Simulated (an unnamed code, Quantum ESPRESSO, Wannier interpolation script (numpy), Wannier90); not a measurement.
# GaFe3 in the unnamed code and in Quantum ESPRESSO with Wannier90, part 2 of 2

Aim: run one cell of GaFe3 through two programs and see how far the Hall conductivities agree.

unnamed code, and Quantum ESPRESSO with Wannier90; PBE, plane waves, spinors with spin–orbit coupling; Wannier interpolation.

So far. Step 4 (Berry-phase sums): On the meshes from coarse to fine the Hall conductivity along the spin axis at 300 K reads -972, -1048 and -925 S/cm. The last step changes it by about 13 %, so the sum is not converged. Step 5 (Self-consistent run, Quantum ESPRESSO): The run ends ferromagnetic, in the typed pattern.

## Step 7: Overlaps, projections and spin matrices

Level of this step: PBE plane-wave DFT on spinors with spin-orbit coupling, PseudoDojo norm-conserving fully relativistic potentials; Wannier functions (Quantum ESPRESSO).

Overlaps between neighbouring points give spreads and the position operator; the spin matrices serve the spin current.

pw2wan.in reads:

```
&inputpp
  outdir = './tmp', prefix = 'w', seedname = 'w'
  write_mmn = .true., write_amn = .true., write_spn = .true., spn_formatted = .true.
/
```

Command:

```bash
$ OMP_NUM_THREADS=1 mpirun -n 8 pw2wannier90.x -in pw2wan.in > pw2wannier90.out
```

The program printed:

```text
[excerpt: banner, timings and solver notes left out]
[banner, memory and clock lines left out]
     Reading nscf_save data
     ./tmp/w.save/
     IMPORTANT: XC functional enforced from input :
     Exchange-correlation= PBE
                           (   1   4   3   4   0   0   0)
     Any further DFT definition will be discarded
     Please, verify this is what you really want
     Reading collected, re-writing distributed wavefunctions
      Spin CASE ( non-collinear )
  Wannier mode is: standalone
  -----------------
  *** Reading nnkp
  -----------------
[...]
0.000000    0.000000    0.000000  1  1  1    1.000000
[... cut ...]
  *** Compute  A projections
  Number of local k points =       64
  AMN calculated
  ---------------
  *** Compute  M
  ---------------
  Number of local k points =       64
  MMN calculated
  ------------------
  *** Compute  Spin
  ------------------
  Number of local k points =       64
  SPIN calculated
  *** Orbital terms are not computed
  *** SHC terms are not computed
  ----------------
  *** Write bands
  ----------------
  *** Plot info is not printed
  *** Parity info is not printed
  ------------
  *** Stop pp
  ------------
     Internal routines:
     Internal routines:
```

## Step 8: Wannier90

Wannier90 first disentangles the subspace, then fixes the gauge.

w.win reads:

```
num_wann = 62
num_bands = 126
exclude_bands = 1-34
dis_win_max = 61.48
dis_froz_max = 20.68
dis_num_iter = 200
dis_conv_tol = 1e-7
dis_mix_ratio = 0.8
num_iter = 200
conv_tol = 1e-6
conv_window = 4
num_print_cycles = 50
guiding_centres = true
spinors = true
spn_formatted = true
write_u_matrices = true
begin projections
f=0.000000,0.000000,0.000000:s;p
f=0.500000,0.500000,0.500000:s;p;d
f=0.750000,0.750000,0.750000:s;p;d
f=0.250000,0.250000,0.250000:s;p;d
end projections
begin unit_cell_cart
ang
 0.00000000 2.89159400 2.89159400
 2.89159400 0.00000000 2.89159400
 2.89159400 2.89159400 0.00000000
end unit_cell_cart
begin atoms_frac
Ga 0.00000000 0.00000000 0.00000000
Fe 0.50000000 0.50000000 0.50000000
Fe 0.75000000 0.75000000 0.75000000
Fe 0.25000000 0.25000000 0.25000000
end atoms_frac
mp_grid = 4 4 4
begin kpoints
 0.0000000000 0.0000000000 0.0000000000
 0.0000000000 0.0000000000 0.2500000000
 0.0000000000 0.0000000000 0.5000000000
 ... (the rest of the uniform mesh)
end kpoints
```

Command:

```bash
$ OMP_NUM_THREADS=1 mpirun -n 8 wannier90.x w > wannier90.out
```

The program printed:

```text
[excerpt: banners, tables of k-points and intermediate centres left out]
                                    SYSTEM
                                    ------
                              Lattice Vectors (Ang)
                    a_1     0.000000   2.891594   2.891594
                    a_2     2.891594   0.000000   2.891594
                    a_3     2.891594   2.891594   0.000000
                   Unit Cell Volume:      48.35506  (Ang^3)
                        Reciprocal-Space Vectors (Ang^-1)
                    b_1    -1.086457   1.086457   1.086457
[...]
 All done: wannier90 exiting
```

Wannier90's subspace iteration was stopped at its cap, which is common practice; the check of the interpolation is the first test of the model.

Numbers from this step:

* gauge-invariant spread: 38.57 Å²
* diagonal spread: 8.08e-4 Å²
* off-diagonal spread: 9.649 Å²
* total spread: 48.22 Å²

Interpolated by postw90 (geninterp) along a path through the zone, the model misses the run's bands near the Fermi energy by 8.5 meV r.m.s. (106 meV at most).

## Step 9: Berry-phase sums

The same sums are made on Wannier90's model.

A script takes Wannier90's subspace and gauge as they are, with no iterations of its own, and reads the exact spin matrices. Pairs of states closer than 0.02 eV are damped in the spin and orbital sums (the key broadening serves the optics alone). Meshes are rounded to multiples of the Wannier mesh, and the results are averaged over the point group, which imposes its zeros and equalities. The key l_leaves_out drops the listed p shells from the orbital operator. Vectors are given as (σ_yz, σ_zx, σ_xy). The axis is that of the majority spin, which the programs print as a positive magnetization (up less down electrons); the magnetic moment of electrons points against their spin, so papers that count along it give the other sign.

berry.in reads:

```
seed = w
model = wannier90
reduce_mesh = true
fermi_energy = 17.68164
temperature = 300
threads = 8
electrons = 27
moments = -0.056 -0.056 0.000  1.755 1.755 0.000  1.555 1.555 -0.000  1.555 1.555 0.000
meshes = 20 20 20  40 40 40  64 64 64
outer_window = 7.12 61.48
frozen_window = 7.12 20.68
l_leaves_out = 4 7 10  # p shells of the metals
broadening = 0.05
plane = -0.0 -0.5 -0.5  0 1 0  0 0 1
plane_points = 61
node_window = 0.2
node_mesh = 10
```

Command:

```bash
$ python berry.py berry.in
```

The program printed:

```text
Wannier interpolation of Berry-phase quantities

 bands 126, functions 62, k-points 64 (4 4 4), neighbours 8
 states in the outer window: 110 to 125; frozen: 32 to 38
 subspace: Omega_I = 38.5725 A^2 [...]; least singular value of the projections 2.68e-01; [...]; share on the trial orbitals 0.9771
 total spread 48.2223 A^2
   n      centre (A)                     spread (A^2)
   1   -0.2927   -0.3070   -0.2785     1.0081
   2   -0.3605    0.2864    0.2132     1.0080
   3   -0.0897   -0.0846    0.4920     1.0068
   4   -0.0254    0.0445   -0.5046     1.0065
   5    0.4873   -0.0943   -0.1043     1.0068
   6    0.4540    0.1573    0.1628     1.0073
[...]
sums are averaged over 8 operations of the point group (4 with time reversal)
 Fermi level of the model for 27 electrons at 300 K: 17.6483 eV (-33 meV from the typed one)
 model ready after 27 s

 anomalous Hall conductivity at the Fermi level (S/cm)
   mesh            T = 0: yz          zx          xy    |  T: yz          zx          xy       seconds   points summed
   20   20   20       -853.6      -853.6         0.0  |      -709.6      -709.6         0.0      23.5      8000
   40   40   40       -801.7      -801.7         0.0  |      -738.9      -738.9         0.0      31.6     10944
   64   64   64       -849.7      -849.7         0.0  |      -690.8      -690.8         0.0     109.0     39744
 mesh 20 20 20: spin Hall z:xy x:yz y:zx      56.8    -187.2    -189.7; orbital    1698.8    1715.1    1730.2; Nernst   0.142   0.142   0.000
 mesh 40 40 40: spin Hall z:xy x:yz y:zx      28.6    -193.3    -192.0; orbital    1704.2    1719.8    1730.4; Nernst   0.303   0.303   0.000
 mesh 64 64 64: spin Hall z:xy x:yz y:zx      43.2    -195.0    -187.5; orbital    1700.4    1717.2    1729.4; Nernst   0.360   0.360   0.000
 largest part removed by the averaging on the shifted mesh 20 20 20 (noise of model and mesh): ahc 15, shc 60, ohc 42

 at the Fermi level, T = 300 K: states below 27.000, density of states 4.484 /eV a cell
 anomalous Nernst conductivity yz zx xy (A/(m K)):     0.360     0.360     0.000
 plasma energies xx yy zz (eV):    4.914    4.914    4.930
 spin moment of the model (muB):    4.702    4.702    0.000
 orbital moment about the atoms (muB):   0.1806   0.1806   0.0000
 spin Hall conductivity ((hbar/e) S/cm); rows current, columns field
   x         0.0        0.0      193.7
             0.0        0.0     -195.0
          -204.0      187.5        0.0
   y         0.0        0.0      195.0
             0.0        0.0     -193.7
          -187.5      204.0        0.0
   z        37.2       43.2        0.0
           -43.2      -37.2        0.0
             0.0        0.0        0.0
 orbital (atom-centred) Hall conductivity ((hbar/e) S/cm); rows current, columns field
   x         0.0        0.0       -6.3
             0.0        0.0     1717.2
            -6.6    -1729.4        0.0
   y         0.0        0.0    -1717.2
             0.0        0.0        6.3
          1729.4        6.6        0.0
   z         9.8     1700.4        0.0
         -1700.4       -9.8        0.0
             0.0        0.0        0.0
[...]
curvature map on 61 x 61 points: largest |Omega| x y z (A^2)      775.1      582.3      534.7

 touching points of neighbouring bands within 0.2 eV: 40 found (51 s; the search isn't exhaustive)
    k (fractional)              lower band  E-EF (eV)  Chern number
   0.4114  -0.0837   0.3189       29       0.044 line or unresolved
  -0.4698  -0.3715  -0.3715       28       0.198 line or unresolved
   0.4816   0.3846   0.3843       28       0.170 line or unresolved
   0.0213   0.4318   0.4091       29       0.009 line or unresolved
  -0.3281  -0.3390  -0.0004       26       0.062 line or unresolved
  -0.0708   0.4151   0.3357       29       0.010 line or unresolved
   0.4033  -0.4984   0.4019       28       0.130 line or unresolved
   0.3100   0.3315   0.0002       26       0.091 line or unresolved
   0.4205   0.0097   0.4087       29       0.010 line or unresolved
  -0.4171   0.3162   0.2295       26      -0.184 line or unresolved
   0.0346  -0.4696   0.0002       28       0.098 line or unresolved
  -0.4690   0.0558  -0.0002       28       0.084 line or unresolved
  -0.4260  -0.2489  -0.4260       26      -0.005 line or unresolved
   0.2268   0.2260  -0.2124       27      -0.007 line or unresolved
  -0.2505  -0.4260  -0.4269       26      -0.006       -1
   0.0627  -0.0675   0.4945       27       0.003 line or unresolved
  -0.0684   0.0612   0.4944       27       0.003 line or unresolved
  -0.2247   0.1398   0.3177       27      -0.025 line or unresolved
  -0.0531   0.3648   0.4048       29       0.004 line or unresolved
  -0.4644  -0.4055   0.0117       29      -0.048 line or unresolved
   0.0835  -0.2484   0.3142       27      -0.019 line or unresolved
  -0.1437   0.4786  -0.3050       27      -0.010 line or unresolved
  -0.0057  -0.2333  -0.4432       27      -0.018 line or unresolved
   0.1553  -0.2227   0.2861       27       0.011 line or unresolved
   0.4062   0.4142  -0.0076       28      -0.029 line or unresolved
   0.4389   0.2198   0.0000       27      -0.016 line or unresolved
   0.0802  -0.3893  -0.3801       28      -0.058 line or unresolved
  -0.2369  -0.0010  -0.4419       27      -0.020 line or unresolved
   0.4121  -0.2757  -0.2940       26      -0.145 line or unresolved
   0.4094   0.4670  -0.0100       29      -0.048 line or unresolved
   0.1660   0.4261   0.0006       26      -0.002 line or unresolved
  -0.4374   0.4319   0.4954       27       0.003 line or unresolved
   0.0137   0.4139   0.4224       28      -0.009 line or unresolved
  -0.3982  -0.4147  -0.0004       29       0.049 line or unresolved
   0.1853   0.1860  -0.2436       27       0.014 line or unresolved
   0.0132  -0.4165  -0.3925       29       0.001 line or unresolved
   0.4347  -0.4367   0.4968       27       0.004 line or unresolved
   0.3858   0.0417   0.0042       26       0.070 line or unresolved
  -0.3931   0.0760  -0.3765       28      -0.052 line or unresolved
  -0.3950  -0.4751  -0.0180       29      -0.052 line or unresolved

 done after 276 s
```

It took 4.6 min on 8 threads; peak memory 0.93 GiB.

Counting electrons on the dense mesh moves the Fermi energy by -33 meV from the typed one; the mesh and smearing of the self-consistent run and the miss of the model all enter. All sums of the script use the moved value.

The model follows the run's bands within 1.5 eV of the Fermi energy to 8.5 meV r.m.s. and 106 meV at worst, inside the 50 and 400 meV that were set as limits.

On the meshes from coarse to fine the Hall conductivity along the spin axis at 300 K reads -1004, -1045 and -977 S/cm. The last step changes it by about 7 %.

## Step 10: Side by side

Potentials: norm-conserving in the unnamed code, norm-conserving in Quantum ESPRESSO (the same PseudoDojo files). Cutoffs 980 and 1047.6 eV, self-consistent meshes 6×6×6 and 6×6×6, smearing 0.05 and 0.05 eV.

| quantity | unnamed code | Quantum ESPRESSO |
| --- | --- | --- |
| Hall conductivity along the spin axis (S/cm) | -925 | -977 |
| miss along the path near the Fermi energy, r.m.s. (eV) | 0.009063 | 0.0085 |

The runs together, line yz. Anomalous Hall conductivity, yz against shift of the Fermi energy, zero at the neutral filling:

```
shift of the Fermi energy (eV)  unnamed (S/cm)  Quantum ESPRESSO (S/cm)
                          -1.4           -137                     -195
                          -1.2           -155                     -177
                          -1.0           -7.6                     29.7
                          -0.8           -571                     -601
                          -0.6           -833                     -883
                          -0.4           -544                     -551
                          -0.2          -70.9                    -40.8
                           0.0           -654                     -691
                           0.2           -286                     -270
                           0.4           -186                     -154
                           0.6          -30.8                    -34.4
                           0.8            -20                    -23.2
                           1.0          -30.6                    -34.4
                           1.2          -1.30                     15.5
                           1.4            420                      351
```

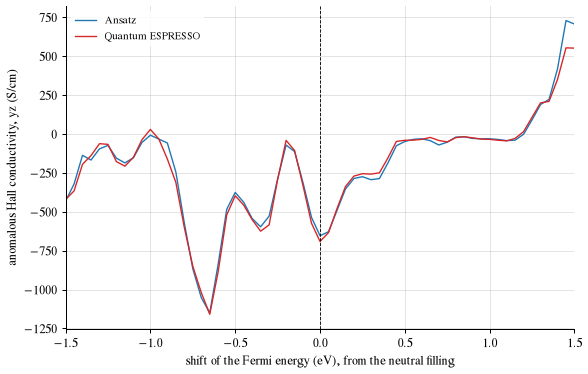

Anomalous Hall conductivity, yz, plotted against shift of the Fermi energy.

## Step 11: Size in conductance quanta

The volume an atom is 12.09 Å³, and its cube root, d = 2.30 Å, serves as a length scale. One conductance quantum over that length gives (e²/h)/d = 3.874×10⁻⁵ S / 2.30×10⁻⁸ cm = 1684 S/cm. The computed -977 S/cm is -0.58 of that. For a sample with a resistivity of 50 μΩ cm (σ = 2×10⁴ S/cm, a value assumed for the example) the Hall angle would be -977/20000 = -4.9 %.

## Step 12: Outcome

| Property | Result |
| --- | --- |
| Hall conductivity along the spin axis, the unnamed code | -925 S/cm |
| Hall conductivity along the spin axis, Quantum ESPRESSO | -977 S/cm |

**Reading.** The Hall conductivities, -925 and -977, differ by 5.3 % of the larger, which lies inside the last mesh step of the sums (124), so no difference between the programs is shown. In doubt for the unnamed code: the Hall value (not converged in the mesh). A shift of the Fermi energy by ±0.1 eV moves the largest component of the unnamed-code model between -654 and -314 S/cm, so doping, disorder or another functional can change it much. Over the scan the two curves (yz) lie furthest apart at a shift of 1.45 eV (730 against 554), which is 15 % of the larger curve's peak. Both models are summed by one script on like meshes, so this tests the states and the Wannier functions, not the sum. The spin operators differ too: projected for the unnamed code, exact for Quantum ESPRESSO. postw90, at 0 K, on coarse meshes and at the typed Fermi energy (+33 meV from the one used above), gives a Hall vector of (-631, -646, 22) S/cm on 20×20×20; sums at 0 K on such meshes scatter, so these are rough checks. The self-consistent runs give net moments of 6.61 and 6.60 μB a cell. No headline spin Hall value is taken, since the listed components don't have their spin along these moments. Only the intrinsic part is computed; wherever there are carriers, scattering adds side-jump and skew parts of either sign. The typed magnetic state was kept.

Computed beside measured (sizes) at 200 K:

```csv
run,computed (A/(m K)),measured,ratio
unnamed code,0.519,5.2,0.10
Quantum ESPRESSO,0.0339,5.2,0.01
```

Verdict: The last run gives 0.01 of the measured value, a clear miss. The computed Nernst values are in doubt, as told above, and sizes hide their signs. Measured values hold side-jump and skew-scattering parts, disorder and temperature, and differ between samples; the intrinsic part is sensitive to where the functional puts states near the Fermi energy.

[Logs and program files are shortened in this print: banners, set-up blocks, solver, clock and traceback lines can be left out without a mark of their own.]

[Logs are printed without paths, hosts, clocks, repeated set-up lines and the standing remarks that a program may print on its own settings, such as how far it seeks lower states.]

[Hosts, paths, dates, database ids (printed as entryN), source tags and the programs' standing remarks are cut or masked in the printed files.]

[Where a cell is said to come from a database of computed structures, the database is the Materials Project.]

[Lattice constants of own cells that a recipe calls measured were typed without a cited source.]

[This study's Quantum ESPRESSO runs used version 7.5.]
